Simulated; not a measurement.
Run report: Yb8Ga16Pd7, single-point calculation (part 1 of 2)

The run: single-point calculation of Yb8Ga16Pd7 (defect cell, 31 atoms in the cell). Method and program: DFT, RPBE, plane waves, PAW, no spin polarisation.

The structure derives from a Materials Project entry. Figures and captions count atoms from 1; the log counts them from 0 in places.

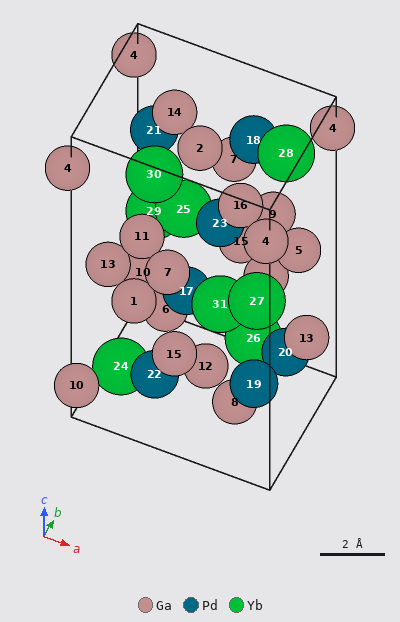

**Figure 1.** The structure as given in the input (spheres-only view of the cell of the calculation, seen at an oblique angle; atoms are numbered from 1 in the order of the input). An atom can appear more than once, as a periodic image.

Input:
```yaml
crystal:
  lattice:
    - [4.396026309, 0.0, -6.693972878]
    - [4.396026309, 0.0, 6.693972878]
    - [0.0, -9.9637641444, 0.0]
  atoms:
    - { symbol: Ga, position: [0.2230450669, 0.2769549331, 0.3608689025] }
    - { symbol: Ga, position: [0.471230499, 0.5288184006, 0.8690552685] }
    - { symbol: Ga, position: [0.7203287879, 0.7796712121, 0.3760305781] }
    - { symbol: Ga, position: [0.9711815994, 0.028769501, 0.8690552685] }
    - { symbol: Ga, position: [0.965887628, 0.534112372, 0.6315575095] }
    - { symbol: Ga, position: [0.2161148631, 0.7713404608, 0.130244726] }
    - { symbol: Ga, position: [0.4770578089, 0.0229421911, 0.6317995772] }
    - { symbol: Ga, position: [0.7286595392, 0.2838851369, 0.130244726] }
    - { symbol: Ga, position: [0.7729421911, 0.7270578089, 0.6317995772] }
    - { symbol: Ga, position: [0.0338851369, 0.9786595392, 0.130244726] }
    - { symbol: Ga, position: [0.284112372, 0.215887628, 0.6315575095] }
    - { symbol: Ga, position: [0.5213404608, 0.4661148631, 0.130244726] }
    - { symbol: Ga, position: [0.0269549331, 0.4730450669, 0.3608689025] }
    - { symbol: Ga, position: [0.2788184006, 0.721230499, 0.8690552685] }
    - { symbol: Ga, position: [0.5296712121, 0.9703287879, 0.3760305781] }
    - { symbol: Ga, position: [0.778769501, 0.2211815994, 0.8690552685] }
    - { symbol: Pd, position: [0.3723793589, 0.6223793589, 0.296820369] }
    - { symbol: Pd, position: [0.625, 0.875, 0.8001210393] }
    - { symbol: Pd, position: [0.8776206411, 0.1276206411, 0.296820369] }
    - { symbol: Pd, position: [0.8690600091, 0.6309399909, 0.204139346] }
    - { symbol: Pd, position: [0.125, 0.875, 0.7047342849] }
    - { symbol: Pd, position: [0.3809399909, 0.1190600091, 0.204139346] }
    - { symbol: Pd, position: [0.625, 0.375, 0.7047342849] }
    - { symbol: Yb, position: [0.125, 0.375, 0.0619039592] }
    - { symbol: Yb, position: [0.3611812595, 0.6111812595, 0.5903055823] }
    - { symbol: Yb, position: [0.625, 0.875, 0.0919032629] }
    - { symbol: Yb, position: [0.8888187405, 0.1388187405, 0.5903055823] }
    - { symbol: Yb, position: [0.8724746092, 0.6275253908, 0.9151092603] }
    - { symbol: Yb, position: [0.125, 0.875, 0.4147399757] }
    - { symbol: Yb, position: [0.3775253908, 0.1224746092, 0.9151092603] }
    - { symbol: Yb, position: [0.625, 0.375, 0.4147399757] }
basis:
  xc_grid: 3
kpoints:
  mp_grid: { grid: [3, 3, 2], shift: [0.0, 0.0, 0.5] }
hamiltonian:
  xc: rpbe
scf:
  occupations: { method: gaussian, width: 0.05 }
output:
  forces: true
  eigenvalues: true
```

Launched with:
```bash
dft run input.yaml --threads 8 --pin off --max-ram 14336MiB --backend cpu --events-out ev --progress --plain --runs-dir out
```

What the program printed:
```
Engine: dft, aarch64-unknown-linux-gnu
Pseudopotentials: kind: paw
Pseudopotential: Ga, paw, valence charge 13, recommended cutoff 420 eV (normal), Ga.paw
Pseudopotential: Pd, paw, valence charge 18, recommended cutoff 420 eV (normal), Pd.paw
Pseudopotential: Yb, paw, valence charge 24, recommended cutoff 420 eV (normal), Yb.paw
Functional definition: RPBE
  parameter kappa = 0.804
  parameter beta = 0.06672455060314922
  exchange = rpbe_x(kappa = kappa, mu = beta*pi^2/3)
  correlation = pbe_c(beta = beta)
Crystal: 31 atoms, lattice volume = 586.405 Å³
Basis set: ecut = 420 eV, 11477 PW (Γ), exchange–correlation on 162×162×216 points (27 copies of the dense FFT grid, shifted against one another)
Bands: 316, of which v1, the nominal top of the filled ones, is band 263 counted from 1 (262 counted from 0)
Symmetry: 4 space group operations
Space group: Cmm2 (ITA 35), of the structure as read, at distance tolerance 8.4e-5 Å
k-points: 4 of 18 (time reversal used)
Non-local potential: Ga, projectors of the file, l = 0: 2, l = 1: 2, l = 2: 3, l = 3: 1
Non-local potential: Pd, projectors of the file, l = 0: 2, l = 1: 2, l = 2: 2, l = 3: 1
Non-local potential: Yb, projectors of the file, l = 0: 3, l = 1: 2, l = 2: 2, l = 3: 3
PAW form: soft (Blöchl's): semilocal exchange-correlation on the pseudo side does not see the compensation charge
PAW frozen core: Ga, regenerated for the run's functional, and the local potential with it (the file was generated under x = pbe(κ = 0.804, μ = 0.2195149727645171), c = pbe(β = 0.06672455060314922))
PAW frozen core: Pd, regenerated for the run's functional, and the local potential with it (the file was generated under x = pbe(κ = 0.804, μ = 0.2195149727645171), c = pbe(β = 0.06672455060314922))
PAW frozen core: Yb, regenerated for the run's functional, and the local potential with it (the file was generated under x = pbe(κ = 0.804, μ = 0.2195149727645171), c = pbe(β = 0.06672455060314922))
PAW one-centre angular grid: Ga, 590 points (default); XC on 64 Gauss nodes
PAW one-centre angular grid: Pd, 590 points (default); XC on 64 Gauss nodes
PAW one-centre angular grid: Yb, 590 points (default); XC on 64 Gauss nodes
Initial density: superposition of atomic densities (neutral atoms: chi_scale 0, normalization atom), corrected by the library's trained network
Initial wavefunctions: pseudopotential atomic-orbital guess
Functional: x = rpbe, c = pbe(β = 0.06672455060314922)
SCF iter   1: F=—  HF=-219958.175186 eV  |F-HF|=—  |Δ(HF+E_count)|=         —  Δρ=1.95e-2  dr2=2.09e0  ethr=1.77e-3  ⟨swp⟩=6.0  Hψ=4916  notcnv=0  defer=8
preconditioner: auto → Kerker (q_TF=auto, 2.679 Å⁻¹)  [metal: Δε(μ)=0.018 eV  Ē_g=12.407 eV  σ=0.050 eV  W_gap=0.20  n_scr=206 (ndim 8)  ℏωp=32.7 eV  f_vac=0.003  D(μ)=22.42/eV (n_scr^D=178)]
SCF iter   2: F=—  HF=-219957.988745 eV  |F-HF|=—  |Δ(HF+E_count)|=   1.86e-1  Δρ=6.05e-3  dr2=2.45e-1  ethr=3.97e-4  ⟨swp⟩=2.0  Hψ=2543  notcnv=0  defer=177
SCF iter   3: F=—  HF=-219957.964019 eV  |F-HF|=—  |Δ(HF+E_count)|=   2.47e-2  Δρ=1.47e-3  dr2=2.62e-2  ethr=4.65e-5  ⟨swp⟩=1.0  Hψ=1087  notcnv=0  defer=177
SCF iter   4: F=—  HF=-219957.959383 eV  |F-HF|=—  |Δ(HF+E_count)|=   4.64e-3  Δρ=5.67e-4  dr2=3.58e-3  ethr=4.98e-6  ⟨swp⟩=2.0  Hψ=2161  notcnv=0  defer=177
SCF iter   5: F=—  HF=-219957.960217 eV  |F-HF|=—  |Δ(HF+E_count)|=   8.34e-4  Δρ=4.58e-4  dr2=1.90e-3  ethr=6.81e-7  ⟨swp⟩=2.0  Hψ=2043  notcnv=0  defer=177
SCF iter   6: F=—  HF=-219957.960145 eV  |F-HF|=—  |Δ(HF+E_count)|=   7.16e-5  Δρ=2.38e-4  dr2=7.34e-4  ethr=3.62e-7  ⟨swp⟩=2.0  Hψ=2115  notcnv=0  defer=177
SCF iter   7: F=—  HF=-219957.960045 eV  |F-HF|=—  |Δ(HF+E_count)|=   1.01e-4  Δρ=1.12e-4  dr2=1.44e-4  ethr=1.39e-7  ⟨swp⟩=2.0  Hψ=2123  notcnv=0  defer=177
SCF iter   8: F=—  HF=-219957.960052 eV  |F-HF|=—  |Δ(HF+E_count)|=   7.60e-6  Δρ=8.30e-5  dr2=5.02e-5  ethr=2.74e-8  ⟨swp⟩=2.0  Hψ=2126  notcnv=0  defer=177
SCF iter   9: F=—  HF=-219957.959545 eV  |F-HF|=—  |Δ(HF+E_count)|=   5.07e-4  Δρ=7.90e-5  dr2=3.58e-5  ethr=9.54e-9  ⟨swp⟩=2.0  Hψ=1541  notcnv=0  defer=177
SCF iter  10: F=—  HF=-219957.959543 eV  |F-HF|=—  |Δ(HF+E_count)|=   1.90e-6  Δρ=3.29e-5  dr2=6.72e-6  ethr=6.80e-9  ⟨swp⟩=1.0  Hψ=1087  notcnv=0  defer=177
SCF iter  11: F=—  HF=-219957.959543 eV  |F-HF|=—  |Δ(HF+E_count)|=   2.45e-7  Δρ=1.04e-5  dr2=7.48e-7  ethr=1.28e-9  ⟨swp⟩=2.0  Hψ=1938  notcnv=0  defer=177
SCF iter  12: F=—  HF=-219957.959543 eV  |F-HF|=—  |Δ(HF+E_count)|=   1.24e-7  Δρ=2.45e-6  dr2=1.06e-7  ethr=1.42e-10  ⟨swp⟩=2.0  Hψ=2115  notcnv=0  defer=177
SCF iter  13: F=-219957.959543 eV  HF=-219957.959543 eV  |F-HF|=3.59e-8  |Δ(HF+E_count)|=   7.28e-9  Δρ=1.72e-6  dr2=3.25e-8  ethr=1.90e-11  ⟨swp⟩=11.5  Hψ=7555  notcnv=0
SCF 1 converged in 13 iterations: F = -219957.959543 eV  dr2 = 3.25e-8
  greatest PAW one-centre occupation: 1.000 electrons in one spin orbital (limit 2), on the Pd atom at site 21 (counted from 0), in its partial waves of l = 0
```

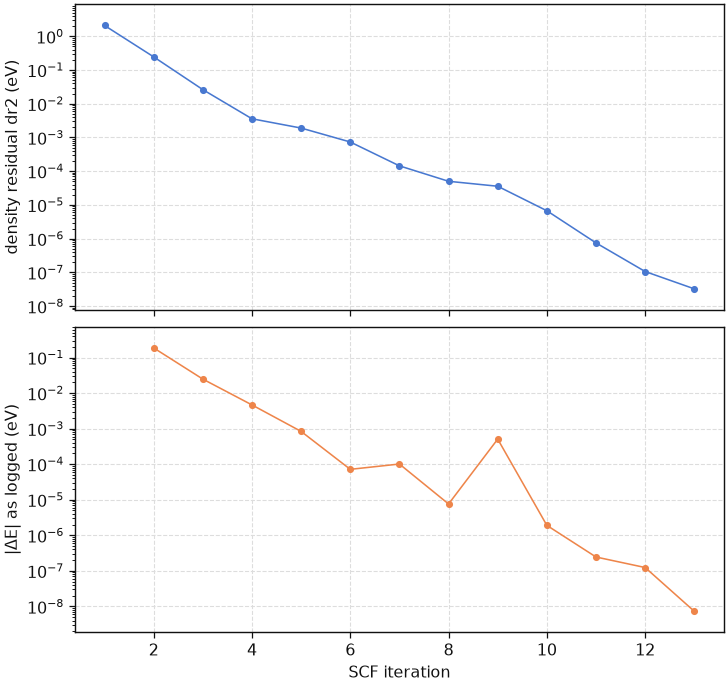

**Figure 2.** Convergence of the self-consistent field: density residual dr2 and size of the energy change against the SCF iteration. The residual falls at every step.

```
SCF converged after 13 iterations
Free energy (F): -219957.959543 eV
Harris-Foulkes:  -219957.959543 eV  (|F-HF|=3.59e-8)
Internal energy: -219957.918158 eV  (E = F + TS)
E sigma→0 (E₀):  -219957.938850 eV
Entropy (-TS):   -0.041385 eV (-1.335 meV/atom)
Fermi energy:    14.080806 eV
--- Per-component energies (eV) ---
  E_band       = -758.195168
  E_kinetic    = 8338.328653
  E_local      = -87828.986752  (includes V_loc(G=0)·N_el)
  E_nonlocal   = 12599.008681
  E_hartree    = 39019.302125
  E_xc         = -3634.851677
  E_vxc        = -4081.731349  (∫ρ·V_xc dr)
  E_paw        = -117079.245081  (= ΣΔE_a)
  E_vpaw       = -7823.411109  (= ΣTr[D̂ρ^β])
  E_aug_tail   = -0.000388  (compensation charges beyond the density's cutoff)
  E_ewald      = -71367.558396
  E_core_change = -3.915322  (= ΣΔE_core)
  E_smearing   = -0.041385  (= −TS)
  E_closure    = 0.000000  (closes the sum)
  Σ components = -219957.959543   (vs F -219957.959543, Δ=0.00e0)
--- Forces (eV/Å), atoms counted from 1 ---
  atom   1  Ga     0.00000000    -0.08916159    -0.10083580
  atom   2  Ga    -0.12027827    -0.02945130    -0.05232721
  atom   3  Ga     0.00000000    -0.05390879    -0.12369528
  atom   4  Ga     0.12027827    -0.02945130    -0.05232721
  atom   5  Ga    -0.00000000     0.01592520    -0.26292867
  atom   6  Ga     0.00416270     0.06810801    -0.11189650
  atom   7  Ga     0.00000000     0.05197858    -0.10326887
  atom   8  Ga    -0.00416270     0.06810801    -0.11189650
  atom   9  Ga    -0.00000000     0.05197858     0.10326887
  atom  10  Ga    -0.00416270     0.06810801     0.11189650
  atom  11  Ga    -0.00000000     0.01592520     0.26292867
  atom  12  Ga     0.00416270     0.06810801     0.11189650
  atom  13  Ga     0.00000000    -0.08916159     0.10083580
  atom  14  Ga    -0.12027827    -0.02945130     0.05232721
  atom  15  Ga     0.00000000    -0.05390879     0.12369528
  atom  16  Ga     0.12027827    -0.02945130     0.05232721
  atom  17  Pd     0.01857820    -0.01687812     0.00000000
  atom  18  Pd     0.00000000     0.02272593     0.00000000
  atom  19  Pd    -0.01857820    -0.01687812     0.00000000
  atom  20  Pd     0.00000000    -0.00184793     0.04611642
  atom  21  Pd     0.00000000     0.00497348    -0.00000000
  atom  22  Pd     0.00000000    -0.00184793    -0.04611642
  atom  23  Pd     0.00000000     0.00497348     0.00000000
  atom  24  Yb     0.00000000     0.11953614     0.00000000
  atom  25  Yb    -0.03302872     0.02096534     0.00000000
  atom  26  Yb     0.00000000     0.08347072     0.00000000
  atom  27  Yb     0.03302872     0.02096534     0.00000000
  atom  28  Yb     0.00000000    -0.06078043    -0.04646741
  atom  29  Yb     0.00000000    -0.06144918     0.00000000
  atom  30  Yb     0.00000000    -0.06078043     0.04646741
  atom  31  Yb     0.00000000    -0.06144918    -0.00000000
  max |Σ_I F_I| component: 7.23e-6 eV/Å
--- Band table (eV) ---
  k-point 0: bands = ["-70.8404", "-70.8288", "-70.8288", "-70.7932", "-70.7932", "-70.7876", "-70.7876", "-37.3555", "-37.3065", "-37.3059", ... 106 levels left out ..., "-0.5005", "-0.4983", "-0.4907", "-0.4874", "-0.4821", "-0.4753", "-0.4723", "-0.4669", "-0.4665", "-0.4604", "-0.4563", "-0.4523", "-0.4496", "-0.4458", "-0.4427", "-0.4302", "-0.4265", "-0.4234", "-0.4107", "-0.4043", "-0.3907", "-0.3859", "-0.3669", "-0.3541", "4.4697", "5.2393", "6.3698", "6.4317", "6.4582",
      "6.5068", "6.5279", "7.1749", "7.6060", "8.0049", "8.0574", "8.1211", "8.2369", "8.2870", "8.8388", "9.3531", "9.5770", "9.6118", "9.7807", "9.9125", "10.0139", "10.0431", "10.0821", "10.0845", "10.1649", "10.2269", "10.3045", "10.3304", "10.3577", "10.4448", "10.4560", "10.4817", "10.5388", "10.5909", "10.6224", "10.6271", "10.6381", "10.7512", "10.7616", "10.8199", "10.8666", "10.8958", "10.9051", "10.9168", "11.0814",
      "11.1232", "11.2505", "11.2580", "11.4398", "11.5027", "11.5910", "11.6209", "11.6645", "11.6835", "11.8434", "11.8904", "12.4392", "12.6864", "12.7379", "12.8777", "12.9098", "12.9698", "12.9823", "13.0255", "13.1232", "13.5595", "13.5763", "13.5830", "13.6144", "13.6457", "13.6590", "13.6602", "13.6660", "13.6707", "13.7008", "13.7029", "13.7075", "13.7101", "13.7149", "13.7171", "13.7216", "13.7219", "13.7238", "13.7248", "13.7273",
      "13.7301", "13.7319", "13.7359", "13.7431", "13.7442", "13.7474", "13.7476", "13.7483", "13.7517", "13.7518", "13.7563", "13.7593", "13.7602", "13.7622", "13.7696", "13.7724", "13.7726", "13.7730", "13.7750", "13.7796", "13.7825", "13.7833", "13.7865", "13.7886", "13.7896", "13.7904", "13.7948", "13.8023", "13.8059", "13.8078", "13.8085", "13.8124", "13.8353", "13.8534", "13.8701", "13.9391", "14.0039", "14.0593", "14.0847", "14.0854",
      "14.2720", "14.8523", "14.9924", "15.0041", "15.1335", "15.1493", "15.4783", "15.5969", "15.7189", "15.7268", "15.7313", "15.9193", "16.3890", "16.7402", "16.8381", "16.9970", "17.0108", "17.1169", "17.2379", "17.2797", "17.2903", "17.3510", "17.4285", "17.4978", "17.5668", "17.8327", "17.8728", "18.0022", "18.0402", "18.0584", "18.1992", "18.4682", "18.6116", "18.6320", "18.6394", "18.6434", "18.8541", "18.9394", "19.1881", "19.2400",
      "19.4415", "19.4691", "19.5489", "19.6693", "19.8187", "19.8774", "20.0176", "20.0768", "20.1776", "20.7151", "20.7809"]
```

Run time: the run behind this (31 atoms in its input) took 33 s of wall time on 8 threads of Arm Neoverse V1, with a peak memory of 3.7 GiB. The host was shared, and the program was a development build.
